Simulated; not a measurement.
# Lattice dynamics of Lu2Ti2O7 (Fd-3m), part 2 of 2

Wanted: phonon frequencies of Lu2Ti2O7 (Fd-3m) and what follows from them.

DFT PBEsol, scalar-relativistic, plane waves, PAW; PAW set soft_1.

So far. Step 3 (Relaxing to small forces for the phonons): The largest force component left is 0.14 meV/Å and the pressure is 0.000 GPa, within the tolerances set. The cell now holds 11.24 Å³/atom. Step 4 (Linear response at the zone centre): Before it was imposed, the acoustic sum rule was missed by 6.6e-5 eV/Å² and the charge sum rule by 0.0052 e. Small misses are needed for a sound result but don't prove that mesh and cutoff are converged. The relaxed cell has a = 9.964 Å (conventional setting).

**5. Response at finite wavevector**

Stability and thermal properties need the whole zone. Linear response on a 2×2×2 q mesh gives force constants as far as a supercell of that size would, and the tensors from the zone-centre run are typed in so that the long-range dipole term is interpolated apart.

input.yaml

```yaml
crystal:
  lattice:
    - [0.0, 4.9819930367, 4.9819930367]
    - [4.9819930367, 0.0, 4.9819930367]
    - [4.9819930367, 4.9819930367, 0.0]
  atoms:
    - { symbol: Lu, position: [0.625, 0.625, 0.125] }
    - { symbol: Lu, position: [0.625, 0.125, 0.625] }
    - { symbol: Lu, position: [0.125, 0.625, 0.625] }
    - { symbol: Lu, position: [0.625, 0.625, 0.625] }
    - { symbol: Ti, position: [0.125, 0.125, 0.625] }
    - { symbol: Ti, position: [0.125, 0.625, 0.125] }
    - { symbol: Ti, position: [0.625, 0.125, 0.125] }
    - { symbol: Ti, position: [0.125, 0.125, 0.125] }
    - { symbol: O, position: [0.75, 0.75, 0.75] }
    - { symbol: O, position: [0.5, 0.5, 0.5] }
    - { symbol: O, position: [0.0423704618, 0.4576295382, 0.0423704618] }
    - { symbol: O, position: [0.7923704618, 0.2076295382, 0.7923704618] }
    - { symbol: O, position: [0.0423704618, 0.0423704618, 0.4576295382] }
    - { symbol: O, position: [0.4576295382, 0.0423704618, 0.0423704618] }
    - { symbol: O, position: [0.0423704618, 0.4576295382, 0.4576295382] }
    - { symbol: O, position: [0.4576295382, 0.4576295382, 0.0423704618] }
    - { symbol: O, position: [0.4576295382, 0.0423704618, 0.4576295382] }
    - { symbol: O, position: [0.2076295382, 0.7923704618, 0.7923704618] }
    - { symbol: O, position: [0.7923704618, 0.2076295382, 0.2076295382] }
    - { symbol: O, position: [0.2076295382, 0.7923704618, 0.2076295382] }
    - { symbol: O, position: [0.7923704618, 0.7923704618, 0.2076295382] }
    - { symbol: O, position: [0.2076295382, 0.2076295382, 0.7923704618] }
kpoints:
  mp_grid: { grid: [4, 4, 4] }
hamiltonian:
  xc: pbesol
  pseudopotentials: { kind: paw, paw: { folder: soft_1 }, xc_functional: pbe }
scf:
  occupations: { method: fixed }
output:
  eigenvalues: true
phonons:
  method: dfpt
  qmesh: [2, 2, 2]
  temperatures: { t_max: 1000, t_step: 50 }
  qpath:
    path:
      - [[0.0, 0.0, 0.0], [0.5, 0.0, 0.5], [0.5, 0.25, 0.75], [0.375, 0.375, 0.75], [0.0, 0.0, 0.0], [0.5, 0.5, 0.5], [0.625, 0.25, 0.625], [0.5, 0.25, 0.75], [0.5, 0.5, 0.5], [0.375, 0.375, 0.75]]
      - [[0.625, 0.25, 0.625], [0.5, 0.0, 0.5]]
    npoints: 10
  non_analytic_term:
    high_frequency_dielectric_tensor: [[6.1003, 0.0, 0.0], [0.0, 6.1003, 0.0], [0.0, 0.0, 6.1003]]
    born_effective_charges:
      - { species: Lu, tensor: [[3.9498, -0.0362, 0.0362], [-0.0362, 3.9498, 0.0362], [0.0362, 0.0362, 3.9498]] }
      - { species: Lu, tensor: [[3.9498, 0.0362, -0.0362], [0.0362, 3.9498, 0.0362], [-0.0362, 0.0362, 3.9498]] }
      - { species: Lu, tensor: [[3.9498, 0.0362, 0.0362], [0.0362, 3.9498, -0.0362], [0.0362, -0.0362, 3.9498]] }
      - { species: Lu, tensor: [[3.9498, -0.0362, -0.0362], [-0.0362, 3.9498, -0.0362], [-0.0362, -0.0362, 3.9498]] }
      - { species: Ti, tensor: [[6.6799, -0.1836, 0.1836], [-0.1836, 6.6799, 0.1836], [0.1836, 0.1836, 6.6799]] }
      - { species: Ti, tensor: [[6.6799, 0.1836, -0.1836], [0.1836, 6.6799, 0.1836], [-0.1836, 0.1836, 6.6799]] }
      - { species: Ti, tensor: [[6.6799, 0.1836, 0.1836], [0.1836, 6.6799, -0.1836], [0.1836, -0.1836, 6.6799]] }
      - { species: Ti, tensor: [[6.6799, -0.1836, -0.1836], [-0.1836, 6.6799, -0.1836], [-0.1836, -0.1836, 6.6799]] }
      - { species: O, tensor: [[-2.647, 0.0, 0.0], [0.0, -2.647, 0.0], [0.0, 0.0, -2.647]] }
      - { species: O, tensor: [[-2.647, 0.0, 0.0], [0.0, -2.647, 0.0], [0.0, 0.0, -2.647]] }
      - { species: O, tensor: [[-3.3946, 0.0, -1.4852], [0.0, -2.5171, 0.0], [-1.4852, 0.0, -3.3946]] }
      - { species: O, tensor: [[-3.3946, 0.0, 1.4852], [0.0, -2.5171, 0.0], [1.4852, 0.0, -3.3946]] }
      - { species: O, tensor: [[-3.3946, -1.4852, 0.0], [-1.4852, -3.3946, 0.0], [0.0, 0.0, -2.5171]] }
      - { species: O, tensor: [[-2.5171, 0.0, 0.0], [0.0, -3.3946, -1.4852], [0.0, -1.4852, -3.3946]] }
      - { species: O, tensor: [[-2.5171, 0.0, 0.0], [0.0, -3.3946, 1.4852], [0.0, 1.4852, -3.3946]] }
      - { species: O, tensor: [[-3.3946, 1.4852, 0.0], [1.4852, -3.3946, 0.0], [0.0, 0.0, -2.5171]] }
      - { species: O, tensor: [[-3.3946, 0.0, 1.4852], [0.0, -2.5171, 0.0], [1.4852, 0.0, -3.3946]] }
      - { species: O, tensor: [[-2.5171, 0.0, 0.0], [0.0, -3.3946, 1.4852], [0.0, 1.4852, -3.3946]] }
      - { species: O, tensor: [[-2.5171, 0.0, 0.0], [0.0, -3.3946, -1.4852], [0.0, -1.4852, -3.3946]] }
      - { species: O, tensor: [[-3.3946, 0.0, -1.4852], [0.0, -2.5171, 0.0], [-1.4852, 0.0, -3.3946]] }
      - { species: O, tensor: [[-3.3946, 1.4852, 0.0], [1.4852, -3.3946, 0.0], [0.0, 0.0, -2.5171]] }
      - { species: O, tensor: [[-3.3946, -1.4852, 0.0], [-1.4852, -3.3946, 0.0], [0.0, 0.0, -2.5171]] }
    source: "zone-centre run at this cell"
```

Run with:

```console
dft run input.yaml --threads 16 --pin off --max-ram 61440MiB --backend cuda --events-out ev --progress --plain --runs-dir out --max-vram 78GiB
```

It took 9.8 s on 1 × NVIDIA GB200 with 16 threads of Arm Neoverse V2, shared host; peak memory 2.8 GiB; 46 s of CPU time.

This step gave:

| Quantity | Value |
| --- | --- |
| sum-rule residual before enforcement | 3.06e-5 eV/Å² |
| lowest frequency on the path | -34.32 cm⁻¹ |
| highest frequency on the path or at a solved wavevector | 815.2 cm⁻¹ |
| lowest optical zone-centre mode | -29.24 cm⁻¹ |
| lowest mode on the q mesh (acoustic modes at Γ apart) | -29.24 cm⁻¹ |

Frequencies (cm⁻¹) solved at each irreducible wavevector; negative means imaginary. Frequencies by wavevector, by row:

```
q in reciprocal lattice units  star  mode 1  mode 2  mode 3  mode 4  mode 64  mode 65  mode 66
                        0 0 0     1   -29.2   -29.2   -29.2   -26.1    787.2    787.2    787.2
                     0 0 -0.5     4   -23.3   -23.3   -21.3    38.2    793.3    793.3    804.1
                  0 -0.5 -0.5     3   -19.4   -19.4    22.8    22.8    749.2    803.7    803.7
```

Interpolated from a 2×2×2 q mesh, with the LO-TO term (at Γ the limit along the path; where Γ stands inside the path, tables give the limit on arrival). The phonon branches at the labelled points (cm⁻¹):

```
    point  branch 1  branch 2  branch 3  branch 4  branch 63  branch 64  branch 65  branch 66
        Γ       -29       -29       -26       -26        712        787        787        787
        X       -19       -19        23        23        749        749        804        804
        W        21        21        32        32        740        740        809        809
        K       -12        18        28        29        727        757        801        814
        Γ       -29       -29       -26       -26        712        787        787        787
        L       -23       -23       -21        38        690        793        793        804
        U       -12        18        28        29        727        757        801        814
        W        21        21        32        32        740        740        809        809
        L       -23       -23       -21        38        690        793        793        804
        K       -12        18        28        29        727        757        801        814
jump to U       -12        18        28        29        727        757        801        814
        X       -19       -19        23        23        749        749        804        804
```

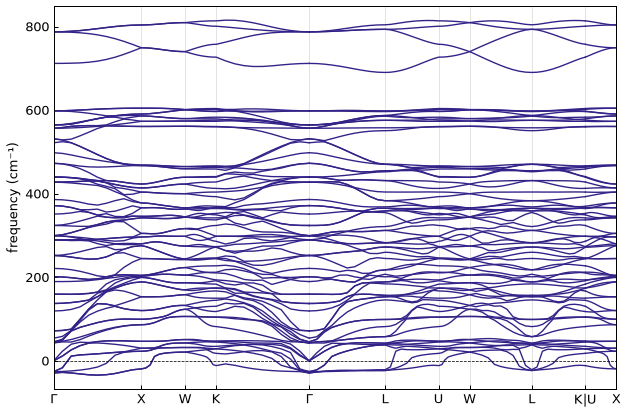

Phonon branches along the path.

The phonon density of states has structure finer than the step of the table below, so its rows give means over 50 cm⁻¹, whole bins alone (the curve runs from -35 to 815 cm⁻¹). Peaks (cm⁻¹: height): 45.0: 0.241, 105.0: 0.147, 285.0: 0.150, 365.0: 0.190, 465.0: 0.204, 575.0: 0.238, 595.0: 0.208.

Tetrahedra on a 12×12×12 mesh, mean over bins of 10 cm-1. Interpolated from a 2×2×2 q mesh. Table of phonon density of states by wavenumber; means over each step:

```
wavenumber (cm⁻¹)  phonon density of states (1/cm⁻¹/cell)
                0                                  0.0521
               50                                   0.118
              100                                  0.0827
              150                                   0.113
              200                                   0.117
              250                                  0.0871
              300                                   0.109
              350                                   0.133
              400                                  0.0782
              450                                   0.123
              500                                  0.0224
              550                                  0.0756
              600                                   0.125
              650                                  1.5e-5
              700                                  0.0165
              750                                  0.0141
```

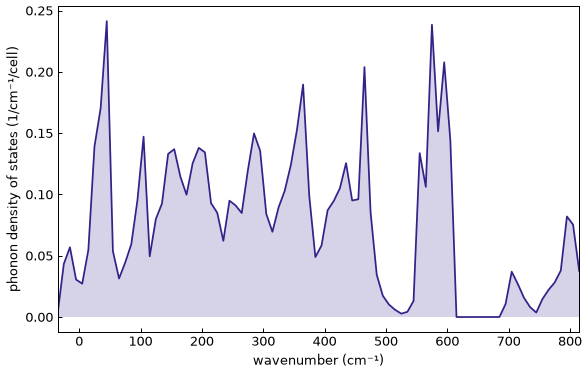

Phonon density of states, plotted against wavenumber.

The partial phonon density of states has structure finer than the step of the table below, so its rows give means over 50 cm⁻¹, whole bins alone (the curve runs from -44.1 to 849 cm⁻¹). Peaks (cm⁻¹: height): Lu -16.0: 0.0428, 40.2: 0.168, 102.0: 0.0815; O 197.5: 0.0878, 281.8: 0.114, 360.5: 0.107, 433.5: 0.105, 467.2: 0.13, 579.6: 0.184, 596.5: 0.188; Ti 45.8: 0.0283, 118.9: 0.0303, 158.2: 0.0378, 293.0: 0.0311, 360.5: 0.0642, 461.6: 0.0242, 579.6: 0.0185.

Phonopy on the run's constants, 11x11x11 mesh, Gaussian sigma 6.4 cm-1. Interpolated from a 2×2×2 q mesh. Partial phonon density of states against wavenumber; means over each step; values in 1/cm⁻¹/cell:

```
wavenumber (cm⁻¹)       Lu        O       Ti
                0   0.0400   3.5e-4   0.0108
               50   0.0954  0.00152   0.0209
              100   0.0452   0.0187   0.0185
              150   0.0207   0.0655   0.0264
              200   0.0176   0.0726   0.0257
              250  0.00734   0.0611   0.0195
              300  0.00237   0.0823   0.0244
              350  0.00286   0.0872   0.0408
              400  0.00105   0.0660   0.0127
              450  0.00180    0.101   0.0173
              500   2.8e-4   0.0202  0.00434
              550   3.9e-4   0.0727  0.00443
              600   6.0e-4    0.116  0.00649
              650        0   1.7e-5   5.5e-7
              700   2.7e-4   0.0142  0.00177
              750   8.3e-5   0.0135   9.6e-4
              800   6.1e-5   0.0467  0.00205
```

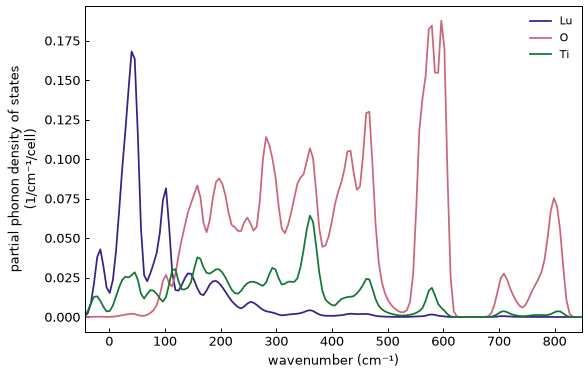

Partial phonon density of states against wavenumber.

Symmetry leaves 3 wavevectors to solve. The lowest mode among them, the acoustic zeros apart, lies at Γ and is imaginary, 29.2i cm⁻¹, so the energy falls along it. Between them the interpolated path dips to 34i cm⁻¹.

**6. Another isotope, element O, natural mass 15.999 amu**

An isotope changes the mass and not the force constants, so no new electronic calculation is needed; the shifts show which modes move this element.

The same force constants with the mass of O changed from 15.999 to 17.999 u (phonopy, no LO-TO term). Both lists are sorted by frequency; levels can cross, so a row need not hold one and the same mode. Modes under 3 cm⁻¹ are left out. Isotope shifts, by row, the first 40 of 60 rows:

```
    q  rank  natural mass (cm⁻¹)  changed mass (cm⁻¹)
0 0 0     1               -29.24               -29.11
0 0 0     2               -29.24               -29.11
0 0 0     3               -29.24               -29.11
0 0 0     4               -26.05               -26.04
0 0 0     5               -26.05               -26.04
0 0 0     6               -26.05               -26.04
0 0 0    10                42.83                42.81
0 0 0    11                42.83                42.81
0 0 0    12                42.83                42.81
0 0 0    13                45.29                45.19
0 0 0    14                45.29                45.19
0 0 0    15                71.67                70.35
0 0 0    16                71.67                70.35
0 0 0    17                71.67                70.35
0 0 0    18                137.1                  132
0 0 0    19                137.1                  132
0 0 0    20                137.1                  132
0 0 0    21                159.5                152.4
0 0 0    22                159.5                152.4
0 0 0    23                201.1                192.5
0 0 0    24                201.1                192.5
0 0 0    25                201.1                192.5
0 0 0    26                221.1                219.1
0 0 0    27                  252                237.6
0 0 0    28                  252                237.6
0 0 0    29                  252                237.6
0 0 0    30                289.4                272.9
0 0 0    31                289.4                272.9
0 0 0    32                289.4                272.9
0 0 0    33                299.4                282.3
0 0 0    34                299.4                282.3
0 0 0    35                299.4                282.3
0 0 0    36                323.8                305.3
0 0 0    37                323.8                305.3
0 0 0    38                351.1                334.5
0 0 0    39                371.4                364.1
0 0 0    40                371.4                364.1
0 0 0    41                371.4                364.1
0 0 0    42                  386                385.6
0 0 0    43                427.5                404.2
```

A mode of this element alone would shift by -5.72 %.

**7. Isotope substitution, element Ti, natural mass 47.867 amu**

The same for Ti, from 47.87 to 49.94 u.

A mode of this element alone would shift by -2.10 %.

**8. Outcome**

```
space group after relaxation (within 0.01 Å)            : Fd-3m
volume per atom                                         : 11.2 Å³
gap on the k-mesh                                       : 2.58 eV
highest optical mode at the zone centre (no LO-TO term) : 787 cm⁻¹
top of the zone-centre spectrum with the field          : 787 cm⁻¹
lowest optical zone-centre mode                         : -29.2 cm⁻¹
mean high-frequency dielectric constant                 : 6.10
largest Born charge (third of the trace)                : 6.68 e
lowest mode on the q mesh (acoustic modes at Γ apart)   : -29.2 cm⁻¹
highest frequency on the path or at a solved wavevector : 815 cm⁻¹
imaginary modes on the 2×2×2 q mesh                     : yes
```

**Reading.** Modes are clearly imaginary (beyond 10i cm⁻¹) at 3 of the 3 irreducible wavevectors, most at Γ (29.2i cm⁻¹), so this structure is not a minimum of the energy. Without the field, the optical modes at Γ span -29 to 787 cm⁻¹ (negative means imaginary). The highest mode in this list at Γ, 787.2 cm⁻¹, is mostly motion of O (100 % of the kinetic energy). The macroscopic field leaves the top of the zone-centre spectrum where it is. Among the real modes, the strongest infrared line is at 371 cm⁻¹. Averaged over orientations, the strongest Raman line at 532 nm and 300 K is at 299 cm⁻¹. The program warns that the interpolation holds no quadrupole term, so branches close to Γ can be off in this crystal. Spin-orbit coupling is left out, which can matter for the heavy elements here. The PAW files were made for PBE and serve the other functionals too. These are harmonic frequencies at zero temperature: anharmonic shifts, linewidths and thermal expansion are left out.

Computed beside measured:

| quantity | measured | PBEsol, PAW; PAW set soft_1 |
| --- | --- | --- |
| Raman mode, Eg (N7) (cm⁻¹) | 336 | 324 (-3.6 %) |
| Raman mode, A1g (N9) (cm⁻¹) | 520 | 498 (-4.2 %) |

Measured values from arxiv:0812.0026 (2008).

How well it matches: The Raman mode is off by -3.6 %: fair agreement. The Raman mode is off by -4.2 %: fair agreement. The grades are ours: good and fair within 3 and 7 % for the Raman mode. 3 further measured lines are left out: they lack a usable label, or no computed mode of their label or degeneracy could be paired (by label, or within 15 % without labels). Zero-point motion and thermal expansion (measured at up to 12 K) are not in the computed Raman mode.

[Logs are printed without paths, hosts, clocks, repeated set-up lines and the standing remarks that a program may print on its own settings, such as how far it seeks lower states.]

[Hosts, paths, dates, database ids (printed as entryN), source tags and the programs' standing remarks are cut or masked in the printed files.]
